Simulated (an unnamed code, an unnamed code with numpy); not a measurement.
# MgO (Periclase): the band gap under zero-point and thermal motion, part 3 of 4

Aim: by how much do lattice vibrations shift the gap of MgO (Periclase) at 0 K and on heating? The cell was relaxed beforehand at this level; its volume lies 0.2 % under that of the starting entry.

unnamed code; DFT PBEsol, scalar-relativistic, plane waves, PAW.

So far, gap on the ground-state mesh (eV): step 2 (tighter thresholds) 4.62; step 3 (effective masses) 4.62. Also highest frequency on the path or at a solved wavevector (cm⁻¹): step 5 (phonons, q mesh 3×3×3) 691.

The database entry behind the starting cell differs from later determinations by our own check (about 0.1 % long), so it need not match the best structure at ambient conditions.

### Step 7. Displaced supercell, sign 1

All modes are displaced at once by their r.m.s. amplitudes at 0 K with random signs.

File input.yaml:

```yaml
crystal:
  lattice:
    - [0.0, 6.3212972088, 6.3212972088]
    - [6.3212972088, 0.0, 6.3212972088]
    - [6.3212972088, 6.3212972088, 0.0]
  atoms:
    - { symbol: Mg, position: [-0.0042271862, 0.0174159037, -0.0108044182] }
    - { symbol: Mg, position: [0.3421858209, -0.003229529, 0.0075327564] }
    - { symbol: Mg, position: [0.6734751619, -0.0069616708, 0.0081363219] }
    - { symbol: Mg, position: [-0.0035408897, 0.3343696319, -0.0017112735] }
    - { symbol: Mg, position: [0.3369567727, 0.3286314901, 0.005232875] }
    - { symbol: Mg, position: [0.6720495363, 0.3288499722, -0.0090414198] }
    - { symbol: Mg, position: [0.0018185408, 0.6611121355, -4.38651e-05] }
    - { symbol: Mg, position: [0.3309302767, 0.6696772023, -0.0063704569] }
    - { symbol: Mg, position: [0.6544688479, 0.6658801245, -0.0079143231] }
    - { symbol: Mg, position: [-0.0030052512, -0.0006059491, 0.3290764091] }
    - { symbol: Mg, position: [0.34090216, -0.0070428927, 0.3370036646] }
    - { symbol: Mg, position: [0.6724914894, 0.0048430991, 0.3335098826] }
    - { symbol: Mg, position: [-0.0012290094, 0.3301366795, 0.335107084] }
    - { symbol: Mg, position: [0.3383123918, 0.3335366142, 0.3272895363] }
    - { symbol: Mg, position: [0.6590959804, 0.3335169868, 0.3448591288] }
    - { symbol: Mg, position: [0.0019907824, 0.666206394, 0.3345330538] }
    - { symbol: Mg, position: [0.3284605289, 0.6620597229, 0.3434663634] }
    - { symbol: Mg, position: [0.6703868058, 0.6666376179, 0.3323134896] }
    - { symbol: Mg, position: [0.0043839591, 0.006097677, 0.6610445286] }
    - { symbol: Mg, position: [0.3320081705, -0.0040482639, 0.6721528885] }
    - { symbol: Mg, position: [0.664700531, 0.0029576073, 0.6535886413] }
    - { symbol: Mg, position: [-0.0003320377, 0.3357039157, 0.660034993] }
    - { symbol: Mg, position: [0.3343550183, 0.3304939143, 0.6761166641] }
    - { symbol: Mg, position: [0.6625386304, 0.3416819317, 0.6603371051] }
    - { symbol: Mg, position: [0.0039355529, 0.6726029506, 0.6619933183] }
    - { symbol: Mg, position: [0.3251677522, 0.6738416222, 0.6694070233] }
    - { symbol: Mg, position: [0.6801439552, 0.6586001914, 0.6516800014] }
    - { symbol: O, position: [0.1759416241, 0.1549923442, 0.1756698725] }
    - { symbol: O, position: [0.5048878198, 0.1617050453, 0.1715118436] }
    - { symbol: O, position: [0.8359694507, 0.1666227343, 0.1622022962] }
    - { symbol: O, position: [0.1703606172, 0.4931330217, 0.181442942] }
    - { symbol: O, position: [0.4975071676, 0.5026219601, 0.1699554997] }
    - { symbol: O, position: [0.8216677735, 0.4906169253, 0.1804000019] }
    - { symbol: O, position: [0.1600710989, 0.8334484588, 0.1648071121] }
    - { symbol: O, position: [0.4913379279, 0.8339468227, 0.1648136985] }
    - { symbol: O, position: [0.8317848213, 0.8271048951, 0.1669993227] }
    - { symbol: O, position: [0.1652055045, 0.1712322234, 0.4955331674] }
    - { symbol: O, position: [0.5059684968, 0.1698196982, 0.5016800031] }
    - { symbol: O, position: [0.8377342418, 0.1528769374, 0.5056928992] }
    - { symbol: O, position: [0.1662178512, 0.502243558, 0.4988995433] }
    - { symbol: O, position: [0.4910827308, 0.5106171015, 0.4993357894] }
    - { symbol: O, position: [0.8389339203, 0.512950743, 0.4980917921] }
    - { symbol: O, position: [0.176640442, 0.8272404349, 0.5039371305] }
    - { symbol: O, position: [0.5049851019, 0.8324970529, 0.4993183405] }
    - { symbol: O, position: [0.8390065944, 0.8270253688, 0.5001947217] }
    - { symbol: O, position: [0.1618770281, 0.1666485528, 0.8385635555] }
    - { symbol: O, position: [0.5036008687, 0.1705974136, 0.8300108705] }
    - { symbol: O, position: [0.8211337032, 0.1679473417, 0.8457484406] }
    - { symbol: O, position: [0.1578212827, 0.5018795976, 0.8320425056] }
    - { symbol: O, position: [0.4931694982, 0.5051828508, 0.8401534961] }
    - { symbol: O, position: [0.8217533464, 0.5081952461, 0.8319556939] }
    - { symbol: O, position: [0.1639727041, 0.8332192923, 0.8237710804] }
    - { symbol: O, position: [0.4931559735, 0.8386048334, 0.8345766853] }
    - { symbol: O, position: [0.8402230107, 0.8325251238, 0.8304996222] }
kpoints:
  mp_grid: { grid: [2, 2, 2] }
hamiltonian:
  xc: pbesol
scf:
  occupations: { method: gaussian, width: 0.01 }
  n_extra_bands: 13
output:
  stress: true
  eigenvalues: true
  eigenstates: { kpoints: [[0.0, 0.0, 0.0], [0.0, 0.0, 0.0]] }
```

On the command line:

```sh
$ dft run input.yaml --threads 16 --pin off --max-ram 61440MiB --backend cuda --events-out ev --progress --plain --runs-dir out
```

Numbers of over 12 decimals in the logs are rounded to 6 here.

The log of the run:

```text
[...]
Crystal: 54 atoms, lattice volume = 505.183 Å³
Basis set: ecut = 420 eV, 9841 PW (Γ)
Bands: 229, of which v1, the nominal top of the filled ones, is band 216 counted from 1 (215 counted from 0)
Symmetry: 1 space group operations
[...]
k-points: 8
[...]
SCF iter   1: F=—  HF=-66846.798686 eV  |F-HF|=—  |Δ(HF+E_count)|=         —  Δρ=1.47e-2  dr2=8.58e-1  ethr=1.77e-3  ⟨swp⟩=6.0  Hψ=7978  notcnv=0
[...]
SCF iter   8: F=-66846.543291 eV  HF=-66846.543291 eV  |F-HF|=1.62e-8  |Δ(HF+E_count)|=   1.51e-9  Δρ=2.28e-6  dr2=2.42e-8  ethr=2.31e-11  ⟨swp⟩=4.1  Hψ=6131  notcnv=0
SCF 1 converged in 8 iterations: F = -66846.543291 eV  dr2 = 2.42e-8
[...]
SCF converged after 8 iterations
Free energy (F): -66846.543291 eV
[...]
Internal energy: -66846.543291 eV  (E = F + TS)
E sigma→0 (E₀):  -66846.543291 eV
Fermi energy:    10.325005 eV
[...]
```

It took 1.9 s on 1 × NVIDIA GB200 with 16 threads of Arm Neoverse V2, shared host; peak memory 1.3 GiB; 4.3 s of CPU time.

Numbers from this step:

```yaml
free_energy: -66846.5433 eV
pressure: 1.576 GPa
energy_per_atom: -1237.8989 eV
```

From the run's Fermi level; bands 1 to 216 are filled. Levels at the listed points:

```csv
k1,k2,k3,band 214 (eV),band 215 (eV),band 216 (eV),band 217 (eV),band 218 (eV),band 219 (eV)
0,0,0,-2.269,-2.259,-2.217,2.217,4.843,4.903
0,0,0,-2.269,-2.259,-2.217,2.217,4.843,4.903
```

The run ends at a pressure of 1.58 GPa.

### Step 8. Thermal line, sign -1

The mirror configuration, which cancels the odd orders.

File input.yaml:

```yaml
crystal:
  lattice:
    - [0.0, 6.3212972088, 6.3212972088]
    - [6.3212972088, 0.0, 6.3212972088]
    - [6.3212972088, 6.3212972088, 0.0]
  atoms:
    - { symbol: Mg, position: [0.0042271862, -0.0174159037, 0.0108044182] }
    - { symbol: Mg, position: [0.3244808457, 0.003229529, -0.0075327564] }
    - { symbol: Mg, position: [0.6598581714, 0.0069616708, -0.0081363219] }
    - { symbol: Mg, position: [0.0035408897, 0.3322970348, 0.0017112735] }
    - { symbol: Mg, position: [0.3297098939, 0.3380351766, -0.005232875] }
    - { symbol: Mg, position: [0.661283797, 0.3378166944, 0.0090414198] }
    - { symbol: Mg, position: [-0.0018185408, 0.6722211978, 4.38651e-05] }
    - { symbol: Mg, position: [0.33573639, 0.663656131, 0.0063704569] }
    - { symbol: Mg, position: [0.6788644854, 0.6674532089, 0.0079143231] }
    - { symbol: Mg, position: [0.0030052512, 0.0006059491, 0.3375902576] }
    - { symbol: Mg, position: [0.3257645067, 0.0070428927, 0.329663002] }
    - { symbol: Mg, position: [0.6608418439, -0.0048430991, 0.3331567841] }
    - { symbol: Mg, position: [0.0012290094, 0.3365299872, 0.3315595826] }
    - { symbol: Mg, position: [0.3283542748, 0.3331300525, 0.3393771303] }
    - { symbol: Mg, position: [0.6742373529, 0.3331496799, 0.3218075379] }
    - { symbol: Mg, position: [-0.0019907824, 0.6671269393, 0.3321336128] }
    - { symbol: Mg, position: [0.3382061378, 0.6712736104, 0.3232003032] }
    - { symbol: Mg, position: [0.6629465275, 0.6666957154, 0.334353177] }
    - { symbol: Mg, position: [-0.0043839591, -0.006097677, 0.6722888047] }
    - { symbol: Mg, position: [0.3346584962, 0.0040482639, 0.6611804448] }
    - { symbol: Mg, position: [0.6686328023, -0.0029576073, 0.679744692] }
    - { symbol: Mg, position: [0.0003320377, 0.330962751, 0.6732983403] }
    - { symbol: Mg, position: [0.3323116483, 0.3361727524, 0.6572166692] }
    - { symbol: Mg, position: [0.6707947029, 0.324984735, 0.6729962282] }
    - { symbol: Mg, position: [-0.0039355529, 0.6607303827, 0.671340015] }
    - { symbol: Mg, position: [0.3414989145, 0.6594917111, 0.66392631] }
    - { symbol: Mg, position: [0.6531893781, 0.6747331419, 0.6816533319] }
    - { symbol: O, position: [0.1573917093, 0.1783409891, 0.1576634609] }
    - { symbol: O, position: [0.4951121802, 0.171628288, 0.1618214898] }
    - { symbol: O, position: [0.8306972159, 0.1667105991, 0.1711310371] }
    - { symbol: O, position: [0.1629727162, 0.5068669783, 0.1518903913] }
    - { symbol: O, position: [0.5024928324, 0.4973780399, 0.1633778337] }
    - { symbol: O, position: [0.8449988931, 0.5093830747, 0.1529333315] }
    - { symbol: O, position: [0.1732622344, 0.8332182079, 0.1685262212] }
    - { symbol: O, position: [0.5086620721, 0.832719844, 0.1685196348] }
    - { symbol: O, position: [0.8348818454, 0.8395617716, 0.1663340106] }
    - { symbol: O, position: [0.1681278288, 0.1621011099, 0.5044668326] }
    - { symbol: O, position: [0.4940315032, 0.1635136352, 0.4983199969] }
    - { symbol: O, position: [0.8289324249, 0.1804563959, 0.4943071008] }
    - { symbol: O, position: [0.1671154822, 0.497756442, 0.5011004567] }
    - { symbol: O, position: [0.5089172692, 0.4893828985, 0.5006642106] }
    - { symbol: O, position: [0.8277327463, 0.487049257, 0.5019082079] }
    - { symbol: O, position: [0.1566928914, 0.8394262317, 0.4960628695] }
    - { symbol: O, position: [0.4950148981, 0.8341696138, 0.5006816595] }
    - { symbol: O, position: [0.8276600723, 0.8396412978, 0.4998052783] }
    - { symbol: O, position: [0.1714563052, 0.1666847805, 0.8281031112] }
    - { symbol: O, position: [0.4963991313, 0.1627359197, 0.8366557962] }
    - { symbol: O, position: [0.8455329635, 0.1653859916, 0.820918226] }
    - { symbol: O, position: [0.1755120507, 0.4981204024, 0.8346241611] }
    - { symbol: O, position: [0.5068305018, 0.4948171492, 0.8265131705] }
    - { symbol: O, position: [0.8449133202, 0.4918047539, 0.8347109728] }
    - { symbol: O, position: [0.1693606292, 0.8334473744, 0.8428955862] }
    - { symbol: O, position: [0.5068440265, 0.8280618333, 0.8320899814] }
    - { symbol: O, position: [0.826443656, 0.8341415428, 0.8361670444] }
kpoints:
  mp_grid: { grid: [2, 2, 2] }
hamiltonian:
  xc: pbesol
scf:
  occupations: { method: gaussian, width: 0.01 }
  n_extra_bands: 13
output:
  stress: true
  eigenvalues: true
  eigenstates: { kpoints: [[0.0, 0.0, 0.0], [0.0, 0.0, 0.0]] }
```

The log of the run:

```text
[...]
Crystal: 54 atoms, lattice volume = 505.183 Å³
Basis set: ecut = 420 eV, 9841 PW (Γ)
Bands: 229, of which v1, the nominal top of the filled ones, is band 216 counted from 1 (215 counted from 0)
Symmetry: 1 space group operations
[...]
k-points: 8
[...]
SCF iter   1: F=—  HF=-66846.814274 eV  |F-HF|=—  |Δ(HF+E_count)|=         —  Δρ=1.47e-2  dr2=8.57e-1  ethr=1.77e-3  ⟨swp⟩=6.0  Hψ=7826  notcnv=0
[...]
SCF iter   8: F=-66846.558841 eV  HF=-66846.558841 eV  |F-HF|=1.03e-8  |Δ(HF+E_count)|=   6.72e-9  Δρ=1.85e-6  dr2=1.59e-8  ethr=2.31e-11  ⟨swp⟩=8.6  Hψ=7260  notcnv=0
SCF 1 converged in 8 iterations: F = -66846.558841 eV  dr2 = 1.59e-8
[...]
SCF converged after 8 iterations
Free energy (F): -66846.558841 eV
[...]
Internal energy: -66846.558841 eV  (E = F + TS)
E sigma→0 (E₀):  -66846.558841 eV
Fermi energy:    10.330920 eV
[...]
```

Elapsed: 1.9 s, on 1 × NVIDIA GB200 with 16 threads; peak memory 1.3 GiB.

This step gave:

```
free energy     : -66846.5588 eV
pressure        : 1.566 GPa
energy per atom : -1237.8992 eV
```

The run ends at a pressure of 1.57 GPa.

### Step 9. The gap's renormalisation, supercell 3×3×3

Each thermal configuration displaces all atoms of the supercell along all modes at once, with r.m.s. amplitudes and random signs, and is paired with its mirror image. A pair's edges are averaged and taken against the cell at rest. The pairs give the spread. Only the first pair of displaced runs is shown.

This step: DFT PBEsol, scalar-relativistic, plane waves, PAW (unnamed code with numpy post-processing).

Numbers from this step:

```
gap at rest                : 4.619 eV
modes left out             : 0
atoms                      : 54
zero point renormalisation : -158.7 meV
Fröhlich term left out     : -374.5 meV at 0 K: isotropic Froehlich term of the waves longer than the supercell, not in the shifts above
```

Fixed cell; edges from the mean electrostatic potential; means over the degenerate sets; no Froehlich term for waves longer than the supercell. Renormalisation, by row:

```csv
T (K),pairs of lines,gap shift (meV),standard error (meV),valence edge (meV),conduction edge (meV),potential energy (meV/atom),harmonic value (meV/atom),pressure change (GPa)
0,4,-158.7,5.6,90.9,-67.8,36.29,35.73,1.53
300,4,-194,6.7,107,-87,50.28,49.19,2.13
600,4,-299.3,9.8,160.5,-138.8,85.1,81.99,3.61
```

Electron-phonon part at fixed cell. Table of gap by temperature:

```csv
temperature (K),gap (eV)
0,4.46
300,4.42
600,4.32
```

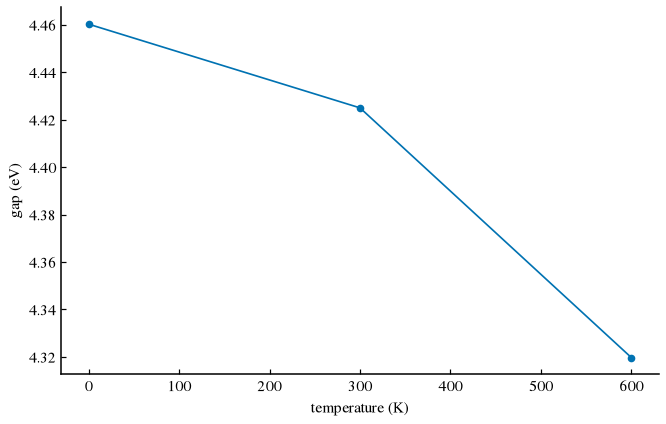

Gap, plotted against temperature.

### Step 10. Phonons, q mesh 4×4×4

This step: DFT PBEsol, scalar-relativistic, plane waves, PAW (unnamed code).

System of this step: MgO (Periclase). Symmetry: Fm-3m, No. 225, cubic system. The conventional cell has a = 4.214 Å, b = 4.214 Å, c = 4.214 Å, α = 90.00°, β = 90.00°, γ = 90.00°. Mg has 6 O at 2.11 Å nearest. O has 6 Mg at 2.11 Å nearest. Farther neighbours and most contacts between anions are not listed.

File input.yaml:

```yaml
crystal:
  lattice:
    - [0.0, 2.1070990696, 2.1070990696]
    - [2.1070990696, 0.0, 2.1070990696]
    - [2.1070990696, 2.1070990696, 0.0]
  atoms:
    - { symbol: Mg, position: [0.0, 0.0, 0.0] }
    - { symbol: O, position: [0.5, 0.5, 0.5] }
kpoints:
  mp_grid: { grid: [12, 12, 12] }
hamiltonian:
  xc: pbesol
scf:
  occupations: { method: fixed }
output:
  eigenvalues: true
phonons:
  method: dfpt
  qmesh: [4, 4, 4]
  temperatures: { t_max: 1000, t_step: 50 }
  qpath:
    path:
      - [[0.0, 0.0, 0.0], [0.5, 0.0, 0.5], [0.5, 0.25, 0.75], [0.375, 0.375, 0.75], [0.0, 0.0, 0.0], [0.5, 0.5, 0.5], [0.625, 0.25, 0.625], [0.5, 0.25, 0.75], [0.5, 0.5, 0.5], [0.375, 0.375, 0.75]]
      - [[0.625, 0.25, 0.625], [0.5, 0.0, 0.5]]
    npoints: 10
```

The log of the run:

```text
[...]
Crystal: 2 atoms, lattice volume = 18.710 Å³
Basis set: ecut = 420 eV, 339 PW (Γ), exchange–correlation on 40×40×40 points (8 copies of the dense FFT grid, shifted against one another)
Bands: 12, of which v1, the nominal top of the filled ones, is band 8 counted from 1 (7 counted from 0)
Symmetry: 48 space group operations
k-points: 72 of 1728
[...]
optical modes at Γ + LO–TO along q̂ = [0.0000, 1.0000, 0.0000]:
      ω (cm⁻¹)  modes    IR ((D/Å)²/amu)
        387.51      2            18.7551
        692.47      1             9.3776
  optical modes at Γ + LO–TO along q̂ = [0.0000, 0.0000, 1.0000]:
      ω (cm⁻¹)  modes    IR ((D/Å)²/amu)
        387.51      2            18.7551
        692.47      1             9.3776
--- Phonons (arbitrary-q DFPT): 8 irreducible q on the 4×4×4 mesh ---
[...]
interpolated dispersion: 103 rows × 6 modes
[...]
[key lines of the parts left out:]
SCF converged after 8 iterations
Free energy (F): -2475.871486 eV
Fermi energy:    7.994745 eV
```

Elapsed: 3.9 s, on 1 × NVIDIA GB200 with 16 threads; peak memory 1.2 GiB.

### Step 11. The crystal at rest, 128 atoms

System of this step: MgO (Periclase). The cell holds 128 atoms: 64 Mg and 64 O. Its edges and angles: a = 11.920 Å, b = 11.920 Å, c = 11.920 Å, α = 60.0°, β = 60.0°, γ = 60.0°. It derives from MgO, repeated 4×4×4.

File input.yaml:

```yaml
crystal:
  lattice:
    - [0.0, 8.4283962784, 8.4283962784]
    - [8.4283962784, 0.0, 8.4283962784]
    - [8.4283962784, 8.4283962784, 0.0]
  atoms:
    - { symbol: Mg, position: [0.0, 0.0, 0.0] }
    - { symbol: Mg, position: [0.25, 0.0, 0.0] }
    - { symbol: Mg, position: [0.5, 0.0, 0.0] }
    - { symbol: Mg, position: [0.75, 0.0, 0.0] }
    - { symbol: Mg, position: [0.0, 0.25, 0.0] }
    - { symbol: Mg, position: [0.25, 0.25, 0.0] }
    - { symbol: Mg, position: [0.5, 0.25, 0.0] }
    - { symbol: Mg, position: [0.75, 0.25, 0.0] }
    - { symbol: Mg, position: [0.0, 0.5, 0.0] }
    - { symbol: Mg, position: [0.25, 0.5, 0.0] }
    - { symbol: Mg, position: [0.5, 0.5, 0.0] }
    - { symbol: Mg, position: [0.75, 0.5, 0.0] }
    - { symbol: Mg, position: [0.0, 0.75, 0.0] }
    - { symbol: Mg, position: [0.25, 0.75, 0.0] }
    - { symbol: Mg, position: [0.5, 0.75, 0.0] }
    - { symbol: Mg, position: [0.75, 0.75, 0.0] }
    - { symbol: Mg, position: [0.0, 0.0, 0.25] }
    - { symbol: Mg, position: [0.25, 0.0, 0.25] }
    - { symbol: Mg, position: [0.5, 0.0, 0.25] }
    - { symbol: Mg, position: [0.75, 0.0, 0.25] }
    - { symbol: Mg, position: [0.0, 0.25, 0.25] }
    - { symbol: Mg, position: [0.25, 0.25, 0.25] }
    - { symbol: Mg, position: [0.5, 0.25, 0.25] }
    - { symbol: Mg, position: [0.75, 0.25, 0.25] }
    - { symbol: Mg, position: [0.0, 0.5, 0.25] }
    - { symbol: Mg, position: [0.25, 0.5, 0.25] }
    - { symbol: Mg, position: [0.5, 0.5, 0.25] }
    - { symbol: Mg, position: [0.75, 0.5, 0.25] }
    - { symbol: Mg, position: [0.0, 0.75, 0.25] }
    - { symbol: Mg, position: [0.25, 0.75, 0.25] }
[... 92 atom lines left out ...]
    - { symbol: O, position: [0.625, 0.625, 0.875] }
    - { symbol: O, position: [0.875, 0.625, 0.875] }
    - { symbol: O, position: [0.125, 0.875, 0.875] }
    - { symbol: O, position: [0.375, 0.875, 0.875] }
    - { symbol: O, position: [0.625, 0.875, 0.875] }
    - { symbol: O, position: [0.875, 0.875, 0.875] }
kpoints:
  mp_grid: { grid: [2, 2, 2] }
hamiltonian:
  xc: pbesol
scf:
  occupations: { method: gaussian, width: 0.01 }
  n_extra_bands: 32
output:
  stress: true
  eigenvalues: true
  eigenstates: { kpoints: [[0.0, 0.0, 0.0], [0.0, 0.0, 0.0]] }
```

The log of the run:

```text
[...]
Crystal: 128 atoms, lattice volume = 1197.471 Å³
Basis set: ecut = 420 eV, 23409 PW (Γ)
Bands: 544, of which v1, the nominal top of the filled ones, is band 512 counted from 1 (511 counted from 0)
Symmetry: 3072 space group operations
[...]
k-points: 3 of 8
[...]
SCF iter   1: F=—  HF=-158456.370448 eV  |F-HF|=—  |Δ(HF+E_count)|=         —  Δρ=1.46e-2  dr2=2.03e0  ethr=1.77e-3  ⟨swp⟩=6.0  Hψ=6617  notcnv=0  defer=42
[...]
SCF iter   7: F=-158455.763457 eV  HF=-158455.763457 eV  |F-HF|=2.59e-9  |Δ(HF+E_count)|=   4.11e-7  Δρ=1.37e-6  dr2=8.77e-9  ethr=9.77e-12  ⟨swp⟩=9.3  Hψ=5852  notcnv=0
SCF 1 converged in 7 iterations: F = -158455.763457 eV  dr2 = 8.77e-9
[...]
SCF converged after 7 iterations
Free energy (F): -158455.763457 eV
[...]
Internal energy: -158455.763457 eV  (E = F + TS)
E sigma→0 (E₀):  -158455.763457 eV
Fermi energy:    10.304427 eV
[...]
```

It took 2.7 s on 1 × NVIDIA GB200 with 16 threads; peak memory 1.6 GiB.

This step gave:

```yaml
free_energy: -158455.7635 eV
pressure: -0.01244 GPa
```

From the run's Fermi level; bands 1 to 512 are filled. Levels at the listed points:

```csv
k1,k2,k3,band 510 (eV),band 511 (eV),band 512 (eV),band 513 (eV),band 514 (eV),band 515 (eV)
0,0,0,-2.31,-2.31,-2.31,2.31,4.666,4.666
0,0,0,-2.31,-2.31,-2.31,2.31,4.666,4.666
```

The run ends at a pressure of -0.01 GPa.

### Step 12. The gap's renormalisation, supercell 4×4×4

This step: DFT PBEsol, scalar-relativistic, plane waves, PAW (unnamed code with numpy post-processing).

This step gave:

| Property | Result |
| --- | --- |
| atoms | 128 |
| zero point renormalisation | -200.1 meV |
| Fröhlich term left out | -341.9 meV at 0 K: isotropic Froehlich term of the waves longer than the supercell, not in the shifts above |

(Part 3 of 4 ends here.)

[Launcher and loader lines and one remark on files are left out of these logs.]

[Logs are printed without paths, hosts, clocks, repeated set-up lines and the standing remarks that a program may print on its own settings, such as how far it seeks lower states.]

[Hosts, paths, dates, database ids (printed as entryN), source tags and the programs' standing remarks are cut or masked in the printed files.]
